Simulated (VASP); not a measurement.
# Density of states of BaTiO₃

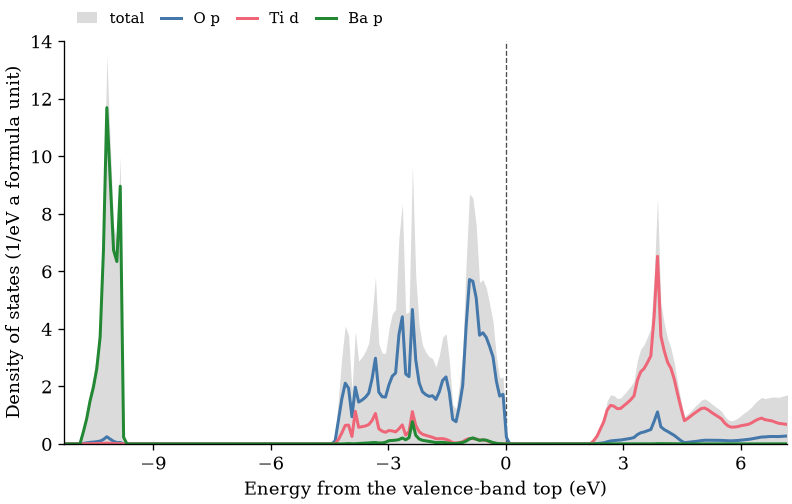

BaTiO₃ (space group Pm3̄m, No. 221), with a = 4.009 Å. An r²SCAN calculation by VASP (7 × 7 × 7 k-points). The cell was relaxed with r²SCAN. Zero is the top of the valence band.

A gap of 2.19 eV parts the filled from the empty states on this mesh. A run along a band path gives 2.12 eV. From about −4.4 eV up to zero the filled states follow one another without a break and hold 18 electrons a formula unit; taken together they are mostly O p (about 60 %). The next group, from −10.8 to −9.8 eV, holds 6 electrons: mostly Ba p (about 85 %). The run's other 16 electrons a formula unit lie deeper. In the first eV above the gap the states are mostly Ti d (about 80 %). r²SCAN as a rule gives too small a gap, so the measured one is probably larger. Shares are parts of the total, and like the curves by orbital they count only what lies inside spheres round the atoms. BaTiO₃ is reported in other crystal structures too.

Cost of the run (VASP, SCF and DOS, r2SCAN, BaTiO3, 5 atoms, k-mesh 7×7×7, cutoff 520 eV): 25 s of wall time on 4 MPI ranks of Intel Xeon 6975P-C (Granite Rapids), shared host.
